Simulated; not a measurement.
**AlH2S (quartet): PBE, BLYP, r2SCAN, B97M-V, PBE0, B3LYP over vertical spin and charge gaps, def2-QZVPP**

Aim: run AlH2S (quartet) with these functionals over vertical spin and charge gaps, and hold them against the top wave-function level at the same points.

The runs use an electronic-structure code, Gaussian basis; def2-QZVPP, all electrons in the functionals.

To be run: PBE, BLYP, r2SCAN, B97M-V, PBE0, B3LYP, at charge 0, quartet; charge 0, doublet; charge 0, sextet; charge 1, triplet; charge 1, quintet.

### 1 What is computed

The geometry is a PBE0/def2-TZVP stationary point (not a proven minimum).

4 atoms, charge 0, spin multiplicity 4.

Atoms are counted from 1 here; the program's logs count them from 0.

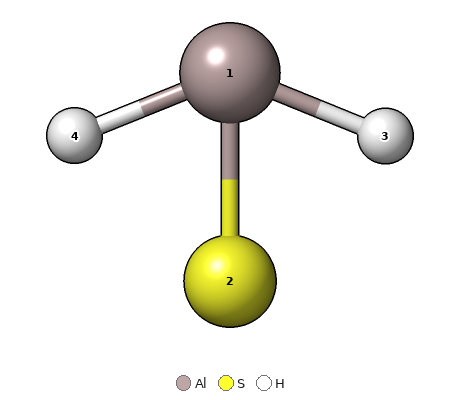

The structure; aluminium light grey, sulfur yellow, hydrogen white; atoms are numbered from 1 in the order of the file.

Geometry (Å):

| atom | x (Å) | y (Å) | z (Å) |
| --- | --- | --- | --- |
| Al1 | 0.00000 | 0.00000 | 1.17734 |
| S2 | 0.00000 | 0.00000 | -1.02290 |
| H3 | 0.00000 | 1.63691 | 0.51238 |
| H4 | 0.00000 | -1.63691 | 0.51238 |

No dispersion term is added; B97M-V holds VV10 nonlocal correlation. B3LYP takes the VWN-RPA correlation.

The geometry shown and the zero of energy belong to the point charge 0, quartet. The yardstick, UCCSD(T), and other wave-function levels (R restricted, U unrestricted, valence and pair active spaces) come from earlier runs.

### 2 PBE, charge 0, quartet

Input file in.yaml:

```yaml
crystal:
  periodic: [false, false, false]
  atoms:
    - {symbol: Al, position_ang: [0.000000, 0.000000, 1.177341]}
    - {symbol: S, position_ang: [0.000000, 0.000000, -1.022903]}
    - {symbol: H, position_ang: [0.000000, 1.636908, 0.512382]}
    - {symbol: H, position_ang: [0.000000, -1.636908, 0.512382]}
basis:
  gaussian: {orbitals: "def2-QZVPP.json"}
magnetization: {spin_polarized: true, initial_magnetization: 3}
hamiltonian: {xc: {name: PBE}}
output: {orbitals: {seedname: orbitals}}
```

On the command line:

```console
$ dft run in.yaml --threads 1 --pin off --events-out ev --progress --plain --max-ram 2393MiB
```

Output, cut to the lines that bear on the results:

```text
Functional definition: PBE
  name "PBE"
  cite "Perdew, Burke & Ernzerhof, Phys. Rev. Lett. 77, 3865 (1996) doi:10.1103/PhysRevLett.77.3865"
  parent pbe
[...]
802 factors; their error is unknown
[...]
mean field -17453.30971371 eV, -641.3973017006 hartree, gradient 1.6e-5 eV, S^2 3.758353; 7 other end points of the search recorded, 0 dependent functions left out
reference -17453.30975802 eV, -641.3973033292 hartree; 17, 14 occupied and 183, 186 virtual orbitals, 802 factors
Total energy: -17453.30975802 eV, -641.3973033292 hartree
```

Run time: 17 s. Hardware: 1 thread of Arm Neoverse V2, shared host; peak memory 0.41 GiB.

From the report: ⟨S²⟩ of the determinant 3.758 (pure quartet: 3.75).

### 3 PBE, charge 0, doublet

in.yaml, as its differences from that of step 2:

```diff
@@ -9,3 +9,3 @@
   gaussian: {orbitals: "def2-QZVPP.json"}
-magnetization: {spin_polarized: true, initial_magnetization: 3}
+magnetization: {spin_polarized: true, initial_magnetization: 1}
 hamiltonian: {xc: {name: PBE}}
```

The command is unchanged.

Output, cut to the lines that bear on the results:

```text
Functional definition: PBE
  name "PBE"
  cite "Perdew, Burke & Ernzerhof, Phys. Rev. Lett. 77, 3865 (1996) doi:10.1103/PhysRevLett.77.3865"
  parent pbe
[...]
802 factors; their error is unknown
[...]
mean field -17454.48870477 eV, -641.4406288230 hartree, gradient 3.4e-5 eV, S^2 0.788840; 11 other end points of the search recorded, 0 dependent functions left out
reference -17454.48874543 eV, -641.4406303171 hartree; 16, 15 occupied and 184, 185 virtual orbitals, 802 factors
Total energy: -17454.48874543 eV, -641.4406303171 hartree
```

Run time: 26 s. Hardware: 1 thread of Arm Neoverse V2, shared host; peak memory 0.44 GiB.

From the report: ⟨S²⟩ of the determinant 0.789 (pure doublet: 0.75).

From charge 0, quartet: -113.8 kJ/mol.

### 4 PBE, charge 0, sextet

in.yaml, as its differences from that of step 3:

```diff
@@ -9,3 +9,3 @@
   gaussian: {orbitals: "def2-QZVPP.json"}
-magnetization: {spin_polarized: true, initial_magnetization: 1}
+magnetization: {spin_polarized: true, initial_magnetization: 5}
 hamiltonian: {xc: {name: PBE}}
```

Same command.

Output, cut to the lines that bear on the results:

```text
Functional definition: PBE
  name "PBE"
  cite "Perdew, Burke & Ernzerhof, Phys. Rev. Lett. 77, 3865 (1996) doi:10.1103/PhysRevLett.77.3865"
  parent pbe
[...]
802 factors; their error is unknown
[...]
mean field -17449.59763287 eV, -641.2608852458 hartree, gradient 5.3e-5 eV, S^2 8.755855; 3 other end points of the search recorded, 0 dependent functions left out
reference -17449.59768322 eV, -641.2608870963 hartree; 18, 13 occupied and 182, 187 virtual orbitals, 802 factors
Total energy: -17449.59768322 eV, -641.2608870963 hartree
```

Run time: 8 s. Hardware: 1 thread of Arm Neoverse V2, shared host; peak memory 0.37 GiB.

From the report: ⟨S²⟩ of the determinant 8.756 (pure sextet: 8.75).

From charge 0, quartet: +358.2 kJ/mol.

### 5 PBE, charge 1, triplet

in.yaml, as its differences from that of step 4:

```diff
@@ -9,3 +9,4 @@
   gaussian: {orbitals: "def2-QZVPP.json"}
-magnetization: {spin_polarized: true, initial_magnetization: 5}
+total_charge: 1
+magnetization: {spin_polarized: true, initial_magnetization: 2}
 hamiltonian: {xc: {name: PBE}}
```

Launched as before.

Output, cut to the lines that bear on the results:

```text
Functional definition: PBE
  name "PBE"
  cite "Perdew, Burke & Ernzerhof, Phys. Rev. Lett. 77, 3865 (1996) doi:10.1103/PhysRevLett.77.3865"
  parent pbe
[...]
802 factors; their error is unknown
[...]
mean field -17445.67460914 eV, -641.1167167830 hartree, gradient 1.7e-5 eV, S^2 2.007676; 11 other end points of the search recorded, 0 dependent functions left out
reference -17445.67465144 eV, -641.1167183373 hartree; 16, 14 occupied and 184, 186 virtual orbitals, 802 factors
Total energy: -17445.67465144 eV, -641.1167183373 hartree
```

Wall time 23 s (1 thread of Arm Neoverse V2, shared host); peak memory 0.45 GiB.

From the report: ⟨S²⟩ of the determinant 2.008 (pure triplet: 2.00).

From charge 0, quartet: +736.7 kJ/mol.

### 6 PBE, charge 1, quintet

in.yaml, as its differences from that of step 5:

```diff
@@ -10,3 +10,3 @@
 total_charge: 1
-magnetization: {spin_polarized: true, initial_magnetization: 2}
+magnetization: {spin_polarized: true, initial_magnetization: 4}
 hamiltonian: {xc: {name: PBE}}
```

The command is unchanged.

Output, cut to the lines that bear on the results:

```text
Functional definition: PBE
  name "PBE"
  cite "Perdew, Burke & Ernzerhof, Phys. Rev. Lett. 77, 3865 (1996) doi:10.1103/PhysRevLett.77.3865"
  parent pbe
[...]
802 factors; their error is unknown
[...]
mean field -17443.55413653 eV, -641.0387908517 hartree, gradient 1.7e-5 eV, S^2 6.007323; 3 other end points of the search recorded, 0 dependent functions left out
reference -17443.55418276 eV, -641.0387925506 hartree; 17, 13 occupied and 183, 187 virtual orbitals, 802 factors
Total energy: -17443.55418276 eV, -641.0387925506 hartree
```

Run time: 9 s. Hardware: 1 thread of Arm Neoverse V2, shared host; peak memory 0.38 GiB.

From the report: ⟨S²⟩ of the determinant 6.007 (pure quintet: 6.00).

From charge 0, quartet: +941.3 kJ/mol.

### 7 BLYP, charge 0, quartet

in.yaml, as its differences from that of step 6:

```diff
@@ -9,5 +9,3 @@
   gaussian: {orbitals: "def2-QZVPP.json"}
-total_charge: 1
-magnetization: {spin_polarized: true, initial_magnetization: 4}
-hamiltonian: {xc: {name: PBE}}
-output: {orbitals: {seedname: orbitals}}
+magnetization: {spin_polarized: true, initial_magnetization: 3}
+hamiltonian: {xc: {name: BLYP}}
```

Launched as before.

Output, cut to the lines that bear on the results:

```text
Functional definition: BLYP
  name "BLYP"
  cite "Becke, Phys. Rev. A 38, 3098 (1988) doi:10.1103/PhysRevA.38.3098"
  cite "Lee, Yang & Parr, Phys. Rev. B 37, 785 (1988) doi:10.1103/PhysRevB.37.785"
[...]
802 factors; their error is unknown
[...]
mean field -17461.80533497 eV, -641.7095100233 hartree, gradient 1.1e-5 eV, S^2 3.758204; 7 other end points of the search recorded, 0 dependent functions left out
reference -17461.80562781 eV, -641.7095207852 hartree; 17, 14 occupied and 183, 186 virtual orbitals, 802 factors
Total energy: -17461.80562781 eV, -641.7095207852 hartree
```

It took 18 s on 1 thread of Arm Neoverse V2, shared host; peak memory 0.41 GiB.

From the report: ⟨S²⟩ of the determinant 3.758 (pure quartet: 3.75).

### 8 BLYP, charge 0, doublet

in.yaml, as its differences from that of step 7:

```diff
@@ -9,3 +9,3 @@
   gaussian: {orbitals: "def2-QZVPP.json"}
-magnetization: {spin_polarized: true, initial_magnetization: 3}
+magnetization: {spin_polarized: true, initial_magnetization: 1}
 hamiltonian: {xc: {name: BLYP}}
```

Same command.

Output, cut to the lines that bear on the results:

```text
Functional definition: BLYP
  name "BLYP"
  cite "Becke, Phys. Rev. A 38, 3098 (1988) doi:10.1103/PhysRevA.38.3098"
  cite "Lee, Yang & Parr, Phys. Rev. B 37, 785 (1988) doi:10.1103/PhysRevB.37.785"
[...]
802 factors; their error is unknown
[...]
mean field -17462.99064099 eV, -641.7530692160 hartree, gradient 2.1e-5 eV, S^2 0.781375; 11 other end points of the search recorded, 0 dependent functions left out
reference -17462.99093378 eV, -641.7530799761 hartree; 16, 15 occupied and 184, 185 virtual orbitals, 802 factors
Total energy: -17462.99093378 eV, -641.7530799761 hartree
```

Run time: 34 s. Hardware: 1 thread of Arm Neoverse V2, shared host; peak memory 0.5 GiB.

From the report: ⟨S²⟩ of the determinant 0.781 (pure doublet: 0.75).

From charge 0, quartet: -114.4 kJ/mol.

### 9 BLYP, charge 0, sextet

in.yaml, as its differences from that of step 8:

```diff
@@ -9,3 +9,3 @@
   gaussian: {orbitals: "def2-QZVPP.json"}
-magnetization: {spin_polarized: true, initial_magnetization: 1}
+magnetization: {spin_polarized: true, initial_magnetization: 5}
 hamiltonian: {xc: {name: BLYP}}
```

Launched as before.

Output, cut to the lines that bear on the results:

```text
Functional definition: BLYP
  name "BLYP"
  cite "Becke, Phys. Rev. A 38, 3098 (1988) doi:10.1103/PhysRevA.38.3098"
  cite "Lee, Yang & Parr, Phys. Rev. B 37, 785 (1988) doi:10.1103/PhysRevB.37.785"
[...]
802 factors; their error is unknown
[...]
mean field -17457.87907183 eV, -641.5652225144 hartree, gradient 3.8e-5 eV, S^2 8.755910; 3 other end points of the search recorded, 0 dependent functions left out
reference -17457.87936563 eV, -641.5652333113 hartree; 18, 13 occupied and 182, 187 virtual orbitals, 802 factors
Total energy: -17457.87936563 eV, -641.5652333113 hartree
```

Wall time 8.5 s (1 thread of Arm Neoverse V2, shared host); peak memory 0.37 GiB.

From the report: ⟨S²⟩ of the determinant 8.756 (pure sextet: 8.75).

From charge 0, quartet: +378.8 kJ/mol.

### 10 BLYP, charge 1, triplet

in.yaml, as its differences from that of step 9:

```diff
@@ -9,3 +9,4 @@
   gaussian: {orbitals: "def2-QZVPP.json"}
-magnetization: {spin_polarized: true, initial_magnetization: 5}
+total_charge: 1
+magnetization: {spin_polarized: true, initial_magnetization: 2}
 hamiltonian: {xc: {name: BLYP}}
```

Launched as before.

Output, cut to the lines that bear on the results:

```text
Functional definition: BLYP
  name "BLYP"
  cite "Becke, Phys. Rev. A 38, 3098 (1988) doi:10.1103/PhysRevA.38.3098"
  cite "Lee, Yang & Parr, Phys. Rev. B 37, 785 (1988) doi:10.1103/PhysRevB.37.785"
[...]
802 factors; their error is unknown
[...]
mean field -17454.27692645 eV, -641.4328461132 hartree, gradient 4.0e-6 eV, S^2 2.005739; 12 other end points of the search recorded, 0 dependent functions left out
reference -17454.27722485 eV, -641.4328570792 hartree; 16, 14 occupied and 184, 186 virtual orbitals, 802 factors
Total energy: -17454.27722485 eV, -641.4328570792 hartree
```

It took 33 s on 1 thread of Arm Neoverse V2, shared host; peak memory 0.49 GiB.

From the report: ⟨S²⟩ of the determinant 2.006 (pure triplet: 2.00).

From charge 0, quartet: +726.4 kJ/mol.

### 11 BLYP, charge 1, quintet

in.yaml, as its differences from that of step 10:

```diff
@@ -10,3 +10,3 @@
 total_charge: 1
-magnetization: {spin_polarized: true, initial_magnetization: 2}
+magnetization: {spin_polarized: true, initial_magnetization: 4}
 hamiltonian: {xc: {name: BLYP}}
```

Launched as before.

Output, cut to the lines that bear on the results:

```text
Functional definition: BLYP
  name "BLYP"
  cite "Becke, Phys. Rev. A 38, 3098 (1988) doi:10.1103/PhysRevA.38.3098"
  cite "Lee, Yang & Parr, Phys. Rev. B 37, 785 (1988) doi:10.1103/PhysRevB.37.785"
[...]
802 factors; their error is unknown
[...]
mean field -17452.16820556 eV, -641.3553520499 hartree, gradient 2.7e-5 eV, S^2 6.007221; 3 other end points of the search recorded, 0 dependent functions left out
reference -17452.16850479 eV, -641.3553630465 hartree; 17, 13 occupied and 183, 187 virtual orbitals, 802 factors
Total energy: -17452.16850479 eV, -641.3553630465 hartree
```

It took 10 s on 1 thread of Arm Neoverse V2, shared host; peak memory 0.38 GiB.

From the report: ⟨S²⟩ of the determinant 6.007 (pure quintet: 6.00).

From charge 0, quartet: +929.8 kJ/mol.

### 12 r2SCAN, charge 0, quartet

in.yaml, as its differences from that of step 11:

```diff
@@ -9,4 +9,3 @@
   gaussian: {orbitals: "def2-QZVPP.json"}
-total_charge: 1
-magnetization: {spin_polarized: true, initial_magnetization: 4}
-hamiltonian: {xc: {name: BLYP}}
+magnetization: {spin_polarized: true, initial_magnetization: 3}
+hamiltonian: {xc: {name: r2SCAN}}
```

Same command.

Output, cut to the lines that bear on the results:

```text
Functional definition: r2SCAN
  name "r2SCAN"
  cite "Furness, Kaplan, Ning, Perdew & Sun, J. Phys. Chem. Lett. 11, 8208 (2020) doi:10.1021/acs.jpclett.0c02405"
  cite "Furness, Kaplan, Ning, Perdew & Sun, J. Phys. Chem. Lett. 11, 9248 (2020) doi:10.1021/acs.jpclett.0c03077"
  parent r2scan
[...]
802 factors; their error is unknown
[...]
mean field -17460.27498116 eV, -641.6532705583 hartree, gradient 3.1e-5 eV, S^2 3.770791; 4 other end points of the search recorded, 0 dependent functions left out
reference -17460.27499976 eV, -641.6532712417 hartree; 17, 14 occupied and 183, 186 virtual orbitals, 802 factors
Total energy: -17460.27499976 eV, -641.6532712417 hartree
```

Run time: 23 s. Hardware: 1 thread of Arm Neoverse V2, shared host; peak memory 0.43 GiB.

From the report: ⟨S²⟩ of the determinant 3.771 (pure quartet: 3.75).

### 13 r2SCAN, charge 0, doublet

in.yaml, as its differences from that of step 12:

```diff
@@ -9,3 +9,3 @@
   gaussian: {orbitals: "def2-QZVPP.json"}
-magnetization: {spin_polarized: true, initial_magnetization: 3}
+magnetization: {spin_polarized: true, initial_magnetization: 1}
 hamiltonian: {xc: {name: r2SCAN}}
```

Launched as before.

Output, cut to the lines that bear on the results:

```text
Functional definition: r2SCAN
  name "r2SCAN"
  cite "Furness, Kaplan, Ning, Perdew & Sun, J. Phys. Chem. Lett. 11, 8208 (2020) doi:10.1021/acs.jpclett.0c02405"
  cite "Furness, Kaplan, Ning, Perdew & Sun, J. Phys. Chem. Lett. 11, 9248 (2020) doi:10.1021/acs.jpclett.0c03077"
  parent r2scan
[...]
802 factors; their error is unknown
[...]
mean field -17461.27989430 eV, -641.6902004348 hartree, gradient 3.5e-5 eV, S^2 0.952183; 3 other end points of the search recorded, 0 dependent functions left out
reference -17461.27991229 eV, -641.6902010959 hartree; 16, 15 occupied and 184, 185 virtual orbitals, 802 factors
Total energy: -17461.27991229 eV, -641.6902010959 hartree
```

Wall time 17 s (1 thread of Arm Neoverse V2, shared host); peak memory 0.41 GiB.

From the report: ⟨S²⟩ of the determinant 0.952 (pure doublet: 0.75).

From charge 0, quartet: -97.0 kJ/mol.

### 14 r2SCAN, charge 0, sextet

in.yaml, as its differences from that of step 13:

```diff
@@ -9,3 +9,3 @@
   gaussian: {orbitals: "def2-QZVPP.json"}
-magnetization: {spin_polarized: true, initial_magnetization: 1}
+magnetization: {spin_polarized: true, initial_magnetization: 5}
 hamiltonian: {xc: {name: r2SCAN}}
```

Launched as before.

Output, cut to the lines that bear on the results:

```text
Functional definition: r2SCAN
  name "r2SCAN"
  cite "Furness, Kaplan, Ning, Perdew & Sun, J. Phys. Chem. Lett. 11, 8208 (2020) doi:10.1021/acs.jpclett.0c02405"
  cite "Furness, Kaplan, Ning, Perdew & Sun, J. Phys. Chem. Lett. 11, 9248 (2020) doi:10.1021/acs.jpclett.0c03077"
  parent r2scan
[...]
802 factors; their error is unknown
[...]
mean field -17456.74495624 eV, -641.5235445352 hartree, gradient 2.7e-5 eV, S^2 8.764508; 0 other end points of the search recorded, 0 dependent functions left out
reference -17456.74497933 eV, -641.5235453837 hartree; 18, 13 occupied and 182, 187 virtual orbitals, 802 factors
Total energy: -17456.74497933 eV, -641.5235453837 hartree
```

Run time: 8.5 s. Hardware: 1 thread of Arm Neoverse V2, shared host; peak memory 0.27 GiB.

From the report: ⟨S²⟩ of the determinant 8.765 (pure sextet: 8.75).

From charge 0, quartet: +340.6 kJ/mol.

### 15 r2SCAN, charge 1, triplet

in.yaml, as its differences from that of step 14:

```diff
@@ -9,3 +9,4 @@
   gaussian: {orbitals: "def2-QZVPP.json"}
-magnetization: {spin_polarized: true, initial_magnetization: 5}
+total_charge: 1
+magnetization: {spin_polarized: true, initial_magnetization: 2}
 hamiltonian: {xc: {name: r2SCAN}}
```

Same command.

Output, cut to the lines that bear on the results:

```text
Functional definition: r2SCAN
  name "r2SCAN"
  cite "Furness, Kaplan, Ning, Perdew & Sun, J. Phys. Chem. Lett. 11, 8208 (2020) doi:10.1021/acs.jpclett.0c02405"
  cite "Furness, Kaplan, Ning, Perdew & Sun, J. Phys. Chem. Lett. 11, 9248 (2020) doi:10.1021/acs.jpclett.0c03077"
  parent r2scan
[...]
802 factors; their error is unknown
[...]
mean field -17452.43890411 eV, -641.3653000379 hartree, gradient 1.3e-5 eV, S^2 2.019632; 11 other end points of the search recorded, 0 dependent functions left out
reference -17452.43891906 eV, -641.3653005876 hartree; 16, 14 occupied and 184, 186 virtual orbitals, 802 factors
Total energy: -17452.43891906 eV, -641.3653005876 hartree
```

It took 74 s on 1 thread of Arm Neoverse V2, shared host; peak memory 0.52 GiB.

From the report: ⟨S²⟩ of the determinant 2.020 (pure triplet: 2.00).

From charge 0, quartet: +756.1 kJ/mol.

### 16 r2SCAN, charge 1, quintet

in.yaml, as its differences from that of step 15:

```diff
@@ -10,3 +10,3 @@
 total_charge: 1
-magnetization: {spin_polarized: true, initial_magnetization: 2}
+magnetization: {spin_polarized: true, initial_magnetization: 4}
 hamiltonian: {xc: {name: r2SCAN}}
```

Same command.

Output, cut to the lines that bear on the results:

```text
Functional definition: r2SCAN
  name "r2SCAN"
  cite "Furness, Kaplan, Ning, Perdew & Sun, J. Phys. Chem. Lett. 11, 8208 (2020) doi:10.1021/acs.jpclett.0c02405"
  cite "Furness, Kaplan, Ning, Perdew & Sun, J. Phys. Chem. Lett. 11, 9248 (2020) doi:10.1021/acs.jpclett.0c03077"
  parent r2scan
[...]
802 factors; their error is unknown
[...]
mean field -17450.60802167 eV, -641.2980163493 hartree, gradient 6.0e-5 eV, S^2 6.017714; 0 other end points of the search recorded, 0 dependent functions left out
reference -17450.60803858 eV, -641.2980169709 hartree; 17, 13 occupied and 183, 187 virtual orbitals, 802 factors
Total energy: -17450.60803858 eV, -641.2980169709 hartree
```

Run time: 9 s. Hardware: 1 thread of Arm Neoverse V2, shared host; peak memory 0.27 GiB.

From the report: ⟨S²⟩ of the determinant 6.018 (pure quintet: 6.00).

From charge 0, quartet: +932.7 kJ/mol.

### 17 B97M-V, charge 0, quartet

in.yaml, as its differences from that of step 16:

```diff
@@ -9,4 +9,3 @@
   gaussian: {orbitals: "def2-QZVPP.json"}
-total_charge: 1
-magnetization: {spin_polarized: true, initial_magnetization: 4}
-hamiltonian: {xc: {name: r2SCAN}}
+magnetization: {spin_polarized: true, initial_magnetization: 3}
+hamiltonian: {xc: {name: B97M-V}}
```

The command is unchanged.

Output, cut to the lines that bear on the results:

```text
Functional definition: B97M-V
  name "B97M-V"
  cite "Mardirossian & Head-Gordon, J. Chem. Phys. 142, 074111 (2015) doi:10.1063/1.4907719"
  cite "Becke, J. Chem. Phys. 107, 8554 (1997) doi:10.1063/1.475007"
  cite "Vydrov & Van Voorhis, J. Chem. Phys. 133, 244103 (2010) doi:10.1063/1.3521275"
  # Of w^i u^j: cxij and so on, Table III.
[...]
  gx(w, u) = cx00 + cx01*u + cx02*u^2 + (cx10 + cx11*u)*w
[...]
  gos(w, u) = cos00 + cos01*u + cos03*u^3 + cos10*w + cos32*w^3*u^2
[...]
      + integral(e_c_pw_mod_opposite_spin*gos(b97_w_opposite, b97_u_opposite)) + vv10(b, c)
802 factors; their error is unknown
[...]
mean field -17457.17531644 eV, -641.5393599808 hartree, gradient 5.5e-5 eV, S^2 3.760590; 4 other end points of the search recorded, 0 dependent functions left out
reference -17457.17538120 eV, -641.5393623607 hartree; 17, 14 occupied and 183, 186 virtual orbitals, 802 factors
Total energy: -17457.17538120 eV, -641.5393623607 hartree
```

It took 43 s on 1 thread of Arm Neoverse V2, shared host; peak memory 0.49 GiB.

From the report: ⟨S²⟩ of the determinant 3.761 (pure quartet: 3.75).

### 18 B97M-V, charge 0, doublet

in.yaml, as its differences from that of step 17:

```diff
@@ -9,3 +9,3 @@
   gaussian: {orbitals: "def2-QZVPP.json"}
-magnetization: {spin_polarized: true, initial_magnetization: 3}
+magnetization: {spin_polarized: true, initial_magnetization: 1}
 hamiltonian: {xc: {name: B97M-V}}
```

Same command.

Output, cut to the lines that bear on the results:

```text
Functional definition: B97M-V
  name "B97M-V"
  cite "Mardirossian & Head-Gordon, J. Chem. Phys. 142, 074111 (2015) doi:10.1063/1.4907719"
  cite "Becke, J. Chem. Phys. 107, 8554 (1997) doi:10.1063/1.475007"
  cite "Vydrov & Van Voorhis, J. Chem. Phys. 133, 244103 (2010) doi:10.1063/1.3521275"
  # Of w^i u^j: cxij and so on, Table III.
[...]
  gx(w, u) = cx00 + cx01*u + cx02*u^2 + (cx10 + cx11*u)*w
[...]
  gos(w, u) = cos00 + cos01*u + cos03*u^3 + cos10*w + cos32*w^3*u^2
[...]
      + integral(e_c_pw_mod_opposite_spin*gos(b97_w_opposite, b97_u_opposite)) + vv10(b, c)
802 factors; their error is unknown
[...]
mean field -17458.35272340 eV, -641.5826288886 hartree, gradient 1.5e-5 eV, S^2 0.843169; 7 other end points of the search recorded, 0 dependent functions left out
reference -17458.35278351 eV, -641.5826310975 hartree; 16, 15 occupied and 184, 185 virtual orbitals, 802 factors
Total energy: -17458.35278351 eV, -641.5826310975 hartree
```

Run time: 83 s. Hardware: 1 thread of Arm Neoverse V2, shared host; peak memory 0.55 GiB.

From the report: ⟨S²⟩ of the determinant 0.843 (pure doublet: 0.75).

From charge 0, quartet: -113.6 kJ/mol.

(Continued in part 2 of 2.)
